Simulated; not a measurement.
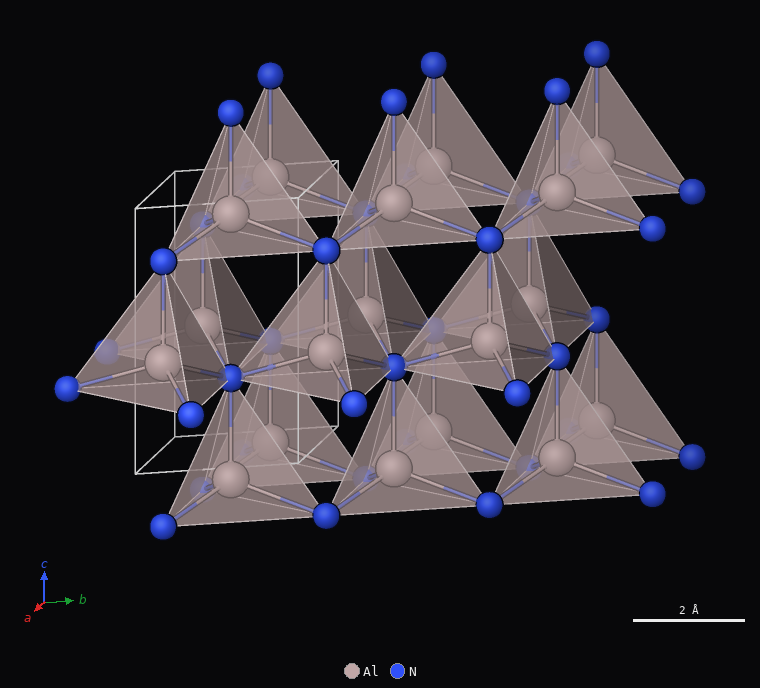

Fig. 1: The structure (polyhedral view of the cell of the calculation, repeated 2 × 3 × 1, seen slightly off an axis; polyhedra are completed across the faces of the cell).

**AlN: phonon calculation**

System: AlN (P6₃mc, 4 atoms in the cell).
Method: DFT, PBEsol, all-electron LAPW, scalar-relativistic; harmonic phonons by finite displacements, no spin polarisation.

The structure derives from an entry of the Crystallography Open Database. It belongs to a series of runs on one base structure; here: volume scaled by 0.980.

## What the program printed
```
LAPW: plane waves up to 10.366 Å⁻¹, error target 1.0e-3 eV per atom; small_component_spin mean_spin; N in spheres of 0.870 Å, 7 of its electrons in bands, Dirac shells []; Al in spheres of 0.952 Å, 11 of its electrons in bands, Dirac shells [] (how accurate: hamiltonian.pseudopotentials.lapw.basis_error, Limitations)
Engine: dft, x86_64-unknown-linux-gnu
Pseudopotentials: kind: all_electron
Pseudopotential: Al, LAPW, valence charge 11, lapw/all_electron/scalar/gaussian/Al, Koelling and Harmon's equation, gaussian nucleus
Pseudopotential: N, LAPW, valence charge 7, lapw/all_electron/scalar/gaussian/N, Koelling and Harmon's equation, gaussian nucleus
Functional definition: PBEsol
  exchange = pbesol_x
  correlation = pbesol_c
davidson cushion auto → on  (no smearing: the cushion is to keep the highest requested band from converging to the state above it; pin scf.eigensolver.cushion to override)
Crystal: 4 atoms, lattice volume = 41.006 Å³
Basis set: ecut = 409.41692528001187 eV, 761 PW (Γ), exchange–correlation at level 2
Bands: 22, of which v1, the nominal top of the filled ones, is band 18 counted from 1 (17 counted from 0)
Symmetry: 12 space group operations
k-points: 30 of 256 (time reversal used)
Non-local potential: Al, projectors of the file, none
Non-local potential: N, projectors of the file, none
Initial density: superposition of atomic densities (chi_scale 0.1, normalization cell, long waves kept (reshape's long-wave potential 0.00 eV rms))
Initial wavefunctions: plane waves of lowest kinetic energy (no species holds an atomic orbital)
Functional: x = pbesol(κ = 0.804, μ = 0.12345679012345678), c = pbesol(β = 0.046)
iter 1 solved again at ethr=3.14e-2 eV; its pass at ethr=1.00e-1 eV (dr2=1.13e1 eV) is discarded
SCF iter   1: F=—  HF=-16168.943553 eV  |F-HF|=—  |Δ(HF+E_count)|=         —  Δρ=1.52e-1  dr2=1.13e1  ethr=3.14e-2  ⟨swp⟩=2.0  Hψ=4583  notcnv=0
preconditioner: auto → Resta (q_TF=auto, 2.670 Å⁻¹)  ε∞=3.5  [insulator: Δε(μ)=6.030 eV  Ē_g=14.734 eV  n_scr=22 (ndim 8)  ℏωp=23.2 eV  f_vac=0.000  ε∞_Penn≈3.5]
iter 2 solved again at ethr=1.32e-3 eV; its pass at ethr=3.14e-2 eV (dr2=4.76e-1 eV) is discarded
SCF iter   2: F=—  HF=-16164.392362 eV  |F-HF|=—  |Δ(HF+E_count)|=    4.55e0  Δρ=3.63e-2  dr2=4.75e-1  ethr=1.32e-3  ⟨swp⟩=2.0  Hψ=3543  notcnv=0
SCF iter   3: F=—  HF=-16164.305736 eV  |F-HF|=—  |Δ(HF+E_count)|=         —  Δρ=2.60e-2  dr2=3.16e-1  ethr=1.32e-3  ⟨swp⟩=2.0  Hψ=1986  notcnv=0
the basis was enlarged: its passes take 547.9 KiB over the memory plan, 1 of 1 planned eigensolver slots
SCF iter   4: F=—  HF=-16164.263337 eV  |F-HF|=—  |Δ(HF+E_count)|=   4.24e-2  Δρ=9.85e-3  dr2=3.81e-2  ethr=8.79e-4  ⟨swp⟩=2.3  Hψ=1955  notcnv=0
SCF iter   5: F=—  HF=-16164.255435 eV  |F-HF|=—  |Δ(HF+E_count)|=   7.90e-3  Δρ=2.30e-3  dr2=2.24e-3  ethr=1.06e-4  ⟨swp⟩=2.0  Hψ=1966  notcnv=0
SCF iter   6: F=—  HF=-16164.255245 eV  |F-HF|=—  |Δ(HF+E_count)|=   1.90e-4  Δρ=4.09e-4  dr2=9.29e-5  ethr=6.21e-6  ⟨swp⟩=2.0  Hψ=1969  notcnv=0
SCF iter   7: F=—  HF=-16164.255254 eV  |F-HF|=—  |Δ(HF+E_count)|=   8.18e-6  Δρ=2.60e-5  dr2=2.82e-7  ethr=2.58e-7  ⟨swp⟩=3.0  Hψ=2196  notcnv=0
SCF iter   8: F=—  HF=-16164.255254 eV  |F-HF|=—  |Δ(HF+E_count)|=   1.88e-8  Δρ=5.23e-6  dr2=9.76e-9  ethr=7.82e-10  ⟨swp⟩=3.1  Hψ=2311  notcnv=0
SCF iter   9: F=-16164.255254 eV  HF=-16164.255254 eV  |F-HF|=9.09e-12  |Δ(HF+E_count)|=   2.47e-9  Δρ=4.66e-7  dr2=8.68e-11  ethr=2.71e-11  ⟨swp⟩=3.0  Hψ=2268  notcnv=0
SCF 1 converged in 9 iterations: F = -16164.255254 eV  dr2 = 8.68e-11
Symmetry: 2 space group operations
k-points: 78 of 256 (time reversal used)
Initial density: handed on by an earlier stage of this run
Initial wavefunctions: plane waves of lowest kinetic energy (no species holds an atomic orbital; no wavefunctions were taken with the density)
iter 1 solved again at ethr=2.28e-6 eV; its pass at ethr=1.00e-1 eV (dr2=8.19e-4 eV) is discarded
SCF iter   1: F=—  HF=-16164.254702 eV  |F-HF|=—  |Δ(HF+E_count)|=         —  Δρ=1.20e-3  dr2=8.12e-4  ethr=2.28e-6  ⟨swp⟩=4.2  Hψ=14361  notcnv=0
preconditioner: auto → Resta (q_TF=auto, 2.670 Å⁻¹)  ε∞=4.1  [insulator: Δε(μ)=4.269 eV  Ē_g=13.176 eV  n_scr=22 (ndim 8)  ℏωp=23.2 eV  f_vac=0.000  ε∞_Penn≈4.1]
SCF iter   2: F=—  HF=-16164.254434 eV  |F-HF|=—  |Δ(HF+E_count)|=   2.68e-4  Δρ=6.27e-4  dr2=2.14e-4  ethr=2.26e-6  ⟨swp⟩=2.2  Hψ=5150  notcnv=0
iter 3 solved again at ethr=1.35e-8 eV; its pass at ethr=5.94e-7 eV (dr2=4.86e-6 eV) is discarded
SCF iter   3: F=—  HF=-16164.254354 eV  |F-HF|=—  |Δ(HF+E_count)|=   8.02e-5  Δρ=1.11e-4  dr2=4.88e-6  ethr=1.35e-8  ⟨swp⟩=2.0  Hψ=9689  notcnv=0
SCF iter   4: F=—  HF=-16164.254354 eV  |F-HF|=—  |Δ(HF+E_count)|=   6.94e-9  Δρ=5.79e-5  dr2=1.55e-6  ethr=1.35e-8  ⟨swp⟩=3.0  Hψ=5801  notcnv=0
SCF iter   5: F=—  HF=-16164.254353 eV  |F-HF|=—  |Δ(HF+E_count)|=   7.78e-7  Δρ=1.10e-5  dr2=3.67e-8  ethr=4.32e-9  ⟨swp⟩=3.0  Hψ=5661  notcnv=0
SCF iter   6: F=—  HF=-16164.254353 eV  |F-HF|=—  |Δ(HF+E_count)|=   1.69e-8  Δρ=1.99e-6  dr2=1.25e-9  ethr=1.02e-10  ⟨swp⟩=3.0  Hψ=5594  notcnv=0
SCF iter   7: F=-16164.254353 eV  HF=-16164.254353 eV  |F-HF|=5.82e-11  |Δ(HF+E_count)|=  2.80e-10  Δρ=4.02e-7  dr2=5.96e-11  ethr=5.73e-12 (applied; sched 3.48e-12)  ⟨swp⟩=3.0  Hψ=5444  notcnv=0
SCF 2 converged in 7 iterations: F = -16164.254353 eV  dr2 = 5.96e-11
iter 1 solved again at ethr=2.23e-6 eV; its pass at ethr=1.00e-1 eV (dr2=8.01e-4 eV) is discarded
SCF iter   1: F=—  HF=-16164.254723 eV  |F-HF|=—  |Δ(HF+E_count)|=         —  Δρ=1.19e-3  dr2=8.04e-4  ethr=2.23e-6  ⟨swp⟩=4.2  Hψ=14373  notcnv=0
preconditioner: auto → Resta (q_TF=auto, 2.670 Å⁻¹)  ε∞=4.1  [insulator: Δε(μ)=4.291 eV  Ē_g=13.175 eV  n_scr=22 (ndim 8)  ℏωp=23.2 eV  f_vac=0.000  ε∞_Penn≈4.1]
SCF iter   2: F=—  HF=-16164.254458 eV  |F-HF|=—  |Δ(HF+E_count)|=   2.64e-4  Δρ=6.25e-4  dr2=2.12e-4  ethr=2.23e-6  ⟨swp⟩=2.2  Hψ=5147  notcnv=0
iter 3 solved again at ethr=1.42e-8 eV; its pass at ethr=5.90e-7 eV (dr2=5.12e-6 eV) is discarded
SCF iter   3: F=—  HF=-16164.254379 eV  |F-HF|=—  |Δ(HF+E_count)|=   7.93e-5  Δρ=1.14e-4  dr2=5.14e-6  ethr=1.42e-8  ⟨swp⟩=2.0  Hψ=9688  notcnv=0
SCF iter   4: F=—  HF=-16164.254379 eV  |F-HF|=—  |Δ(HF+E_count)|=   1.33e-8  Δρ=6.36e-5  dr2=1.88e-6  ethr=1.42e-8  ⟨swp⟩=3.0  Hψ=5839  notcnv=0
SCF iter   5: F=—  HF=-16164.254378 eV  |F-HF|=—  |Δ(HF+E_count)|=   9.29e-7  Δρ=1.10e-5  dr2=3.68e-8  ethr=5.23e-9  ⟨swp⟩=3.0  Hψ=5651  notcnv=0
SCF iter   6: F=—  HF=-16164.254378 eV  |F-HF|=—  |Δ(HF+E_count)|=   1.77e-8  Δρ=2.45e-6  dr2=2.03e-9  ethr=1.02e-10  ⟨swp⟩=3.0  Hψ=5659  notcnv=0
SCF iter   7: F=-16164.254378 eV  HF=-16164.254378 eV  |F-HF|=3.38e-10  |Δ(HF+E_count)|=  2.47e-10  Δρ=1.03e-6  dr2=3.87e-10  ethr=6.21e-12 (applied; sched 5.63e-12)  ⟨swp⟩=3.0  Hψ=5886  notcnv=0
SCF 3 converged in 7 iterations: F = -16164.254378 eV  dr2 = 3.87e-10
iter 1 solved again at ethr=5.95e-7 eV; its pass at ethr=1.00e-1 eV (dr2=2.14e-4 eV) is discarded
SCF iter   1: F=—  HF=-16164.254416 eV  |F-HF|=—  |Δ(HF+E_count)|=         —  Δρ=7.82e-4  dr2=2.11e-4  ethr=5.95e-7  ⟨swp⟩=4.7  Hψ=14984  notcnv=0
preconditioner: auto → Resta (q_TF=auto, 2.670 Å⁻¹)  ε∞=4.1  [insulator: Δε(μ)=4.290 eV  Ē_g=13.175 eV  n_scr=22 (ndim 8)  ℏωp=23.2 eV  f_vac=0.000  ε∞_Penn≈4.1]
SCF iter   2: F=—  HF=-16164.254357 eV  |F-HF|=—  |Δ(HF+E_count)|=   5.91e-5  Δρ=3.81e-4  dr2=5.30e-5  ethr=5.86e-7  ⟨swp⟩=2.3  Hψ=5258  notcnv=0
SCF iter   3: F=—  HF=-16164.254347 eV  |F-HF|=—  |Δ(HF+E_count)|=   1.00e-5  Δρ=1.66e-4  dr2=1.01e-5  ethr=1.47e-7  ⟨swp⟩=3.0  Hψ=5553  notcnv=0
SCF iter   4: F=—  HF=-16164.254345 eV  |F-HF|=—  |Δ(HF+E_count)|=   2.18e-6  Δρ=4.06e-5  dr2=1.08e-6  ethr=2.81e-8  ⟨swp⟩=2.7  Hψ=5315  notcnv=0
iter 5 solved again at ethr=1.23e-10 eV; its pass at ethr=3.01e-9 eV (dr2=4.45e-8 eV) is discarded
SCF iter   5: F=—  HF=-16164.254345 eV  |F-HF|=—  |Δ(HF+E_count)|=   1.96e-7  Δρ=7.59e-6  dr2=4.45e-8  ethr=1.23e-10  ⟨swp⟩=2.0  Hψ=9440  notcnv=0
SCF iter   6: F=—  HF=-16164.254345 eV  |F-HF|=—  |Δ(HF+E_count)|=   8.90e-9  Δρ=1.82e-6  dr2=1.59e-9  ethr=1.23e-10  ⟨swp⟩=3.0  Hψ=5718  notcnv=0
SCF iter   7: F=-16164.254345 eV  HF=-16164.254345 eV  |F-HF|=5.31e-10  |Δ(HF+E_count)|=  7.53e-10  Δρ=9.60e-7  dr2=3.60e-10  ethr=6.21e-12 (applied; sched 4.41e-12)  ⟨swp⟩=3.0  Hψ=5879  notcnv=0
SCF 4 converged in 7 iterations: F = -16164.254345 eV  dr2 = 3.60e-10
iter 1 solved again at ethr=5.97e-7 eV; its pass at ethr=1.00e-1 eV (dr2=2.15e-4 eV) is discarded
SCF iter   1: F=—  HF=-16164.254412 eV  |F-HF|=—  |Δ(HF+E_count)|=         —  Δρ=7.83e-4  dr2=2.10e-4  ethr=5.97e-7  ⟨swp⟩=4.7  Hψ=14981  notcnv=0
SCF iter   2: F=—  HF=-16164.254353 eV  |F-HF|=—  |Δ(HF+E_count)|=   5.90e-5  Δρ=3.80e-4  dr2=5.20e-5  ethr=5.84e-7  ⟨swp⟩=2.4  Hψ=5276  notcnv=0
SCF iter   3: F=—  HF=-16164.254344 eV  |F-HF|=—  |Δ(HF+E_count)|=   9.70e-6  Δρ=1.68e-4  dr2=1.03e-5  ethr=1.44e-7  ⟨swp⟩=3.0  Hψ=5522  notcnv=0
SCF iter   4: F=—  HF=-16164.254342 eV  |F-HF|=—  |Δ(HF+E_count)|=   2.10e-6  Δρ=4.02e-5  dr2=1.04e-6  ethr=2.85e-8  ⟨swp⟩=2.7  Hψ=5322  notcnv=0
iter 5 solved again at ethr=1.18e-10 eV; its pass at ethr=2.88e-9 eV (dr2=4.24e-8 eV) is discarded
SCF iter   5: F=—  HF=-16164.254341 eV  |F-HF|=—  |Δ(HF+E_count)|=   1.76e-7  Δρ=7.40e-6  dr2=4.24e-8  ethr=1.18e-10  ⟨swp⟩=2.0  Hψ=9431  notcnv=0
SCF iter   6: F=—  HF=-16164.254341 eV  |F-HF|=—  |Δ(HF+E_count)|=   7.57e-9  Δρ=1.60e-6  dr2=1.23e-9  ethr=1.18e-10  ⟨swp⟩=3.0  Hψ=5721  notcnv=0
SCF iter   7: F=-16164.254341 eV  HF=-16164.254341 eV  |F-HF|=5.58e-10  |Δ(HF+E_count)|=   1.22e-9  Δρ=9.15e-7  dr2=3.33e-10  ethr=6.21e-12 (applied; sched 3.43e-12)  ⟨swp⟩=3.0  Hψ=5821  notcnv=0
SCF 5 converged in 7 iterations: F = -16164.254341 eV  dr2 = 3.33e-10
SCF converged after 9 iterations
Free energy (F): -16164.255254 eV
Harris-Foulkes:  -16164.255254 eV  (|F-HF|=9.09e-12)
Internal energy: -16164.255254 eV  (E = F + TS)
E sigma→0 (E₀):  -16164.255254 eV
Fermi energy:    8.820766 eV
--- Per-component energies (eV) ---
  E_band       = -2397.291189
  E_kinetic    = 16181.812663
  E_xc         = -1356.896430
  E_electrostatic = -30989.171486  (all electrons and nuclei)
  E_smearing   = -0.000000  (= −TS)
  E_closure    = 0.000000  (closes the sum)
  E_atoms      = -16132.961984  (free atoms, spherical and without spin; not in F)
  Σ components = -16164.255254   (vs F -16164.255254, Δ=0.00e0)
  Basis errors (estimates in eV, not in F): energy 4.8e-4 per atom: plane waves 4.4e-4 (2.8e-4 summed), levels above the bands 0.0e0, relativity 2.0e-8, radial functions 3.4e-5, core shells 1.4e-11; eigenvalues (radial functions only) 8.6e-7; not estimated: angular momenta, meshes, grids; target (lapw.basis_error) 1.0e-3; muffin-tin radii N 0.870 Å, Al 0.952 Å
--- Forces (eV/Å), atoms counted from 1 ---
  atom   1  Al    -0.00000000     0.00000000     0.00053627
  atom   2  Al     0.00000000    -0.00000000     0.00053627
  atom   3  N      0.00000000     0.00000000    -0.00053656
  atom   4  N      0.00000000    -0.00000000    -0.00053656
  max |Σ_I F_I| component: 5.78e-7 eV/Å
--- Band table (eV; the first three rows and the last of 30) ---
  k-point 0: bands = ["-363.2371", "-363.2371", "-91.2726", "-91.2714", "-52.9688", "-52.9565", "-52.9495", "-52.9495", "-52.9474", "-52.9474", "-6.4710", "-4.2233", "2.6730", "7.9266", "7.9266", "8.5883", "8.5883", "8.8208", "13.1009", "15.5290", "19.4735", "19.9707"]
  k-point 1: bands = ["-363.2371", "-363.2371", "-91.2724", "-91.2716", "-52.9670", "-52.9583", "-52.9492", "-52.9492", "-52.9477", "-52.9477", "-6.2254", "-4.6826", "3.5033", "7.5960", "8.0186", "8.0186", "8.4865", "8.4865", "14.0585", "15.6526", "19.1319", "19.9362"]
  k-point 2: bands = ["-363.2371", "-363.2371", "-91.2720", "-91.2720", "-52.9626", "-52.9626", "-52.9485", "-52.9485", "-52.9485", "-52.9485", "-5.5487", "-5.5487", "5.4242", "5.4242", "8.2477", "8.2477", "8.2477", "8.2477", "15.3512", "15.3512", "19.1721", "19.1721"]
  k-point 29: bands = ["-363.2371", "-363.2371", "-91.2713", "-91.2713", "-52.9633", "-52.9633", "-52.9542", "-52.9542", "-52.9526", "-52.9526", "-3.8484", "-3.8484", "3.6756", "3.6756", "5.2086", "5.2086", "7.9722", "7.9722", "15.6263", "15.6263", "17.2490", "17.2490"]
--- Phonons: 4 displaced members + reference (amplitude 0.01 Å, Σ member SCF iterations 28) ---
  symmetry images taken by strict's conditions (phonons.symmetry_images: auto; settled by no image being taken that strict refuses)
  ASR residual: 2.978e-3 → 0.000e0 eV/Å²; symmetrization residual: 2.782e-3 eV/Å²
  largest component of a force at the reference: 5.4e-4 eV/Å
  ASR residual per site (eV/Å²): 2.98e-3 2.98e-3 2.38e-3 2.38e-3
  Γ frequencies (cm⁻¹): 0.00 0.00 0.00 234.65 234.65 551.19 622.81 673.14 673.14 682.66 682.66 727.96
  density of states and harmonic sums: on the 23×23×13 q-mesh, interpolated from the force constants of a 1×1×1 supercell (no non-analytic term)
  largest difference from the sums on the solved wave vectors: F 2.07e-1 eV, S 4.66e-4 and C_V 2.58e-4 eV/K
  zero-point energy: 0.364119 eV/cell   skipped modes (ω ≤ 0): 3   left out of the sums: 3.64e-5 of the cell's modes: C_V's classical limit lies that fraction below 3 k_B per atom; for a crystal, a wire or a layer, F and S can be off by more, and a phonons.interpolated_qmesh denser along its periods is the remedy for the sampling
```

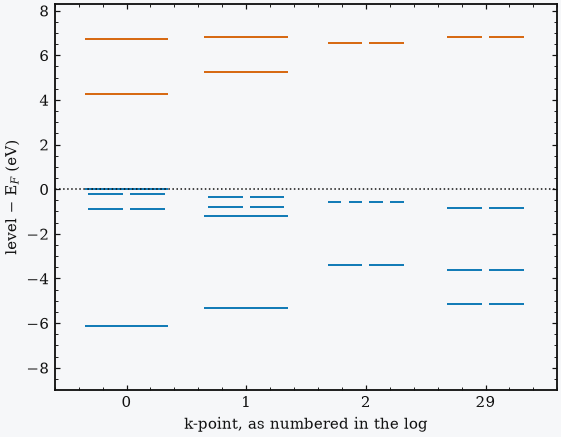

Fig. 2: Kohn–Sham levels near the Fermi level (dotted) at the few k-points that the log prints; levels within 0.02 eV of each other stand side by side. Among these points the highest filled and lowest empty levels are 4.28 eV apart, which is the gap on the mesh.

This output came from the following input.

## Input
```yaml
crystal:
  lattice:
    - [3.09300154578, 0.0, 0.0]
    - [-1.54650077289, 2.67861791259, 0.0]
    - [0.0, 0.0, 4.94940703142]
  atoms:
    - { symbol: Al, position: [0.333333333333, 0.666666666667, -0.001074116096] }
    - { symbol: Al, position: [0.666666666667, 0.333333333333, 0.498925883904] }
    - { symbol: "N", position: [0.333333333333, 0.666666666667, 0.381074116096] }
    - { symbol: "N", position: [0.666666666667, 0.333333333333, 0.881074116096] }
kpoints:
  mp_grid: { grid: [8, 8, 4] }
scf:
  occupations: { method: fixed }
hamiltonian:
  xc: pbesol
  pseudopotentials: { kind: all_electron, lapw: { basis_error: 0.001 } }
phonons:
  supercell: [1, 1, 1]
```

Launched with:
```bash
dft run input.yaml --threads 1 --pin off --max-ram 3072MiB --backend cpu --events-out ev --progress --plain --runs-dir out
```

## Summary

```csv
quantity,value
outcome,converged
space group (tolerance 0.01 Å),P6₃mc (186)
electrons in bands (core shells apart),36
free energy,−16164.2553 eV
Fermi energy,8.821 eV
gap on the k-point mesh,4.28 eV
largest force (length of the vector),0.001 eV/Å
hardware,"1 thread of AMD EPYC (Zen 5), 16 GiB of memory available, shared host"
wall time,55 s
peak memory,0.52 GiB
```
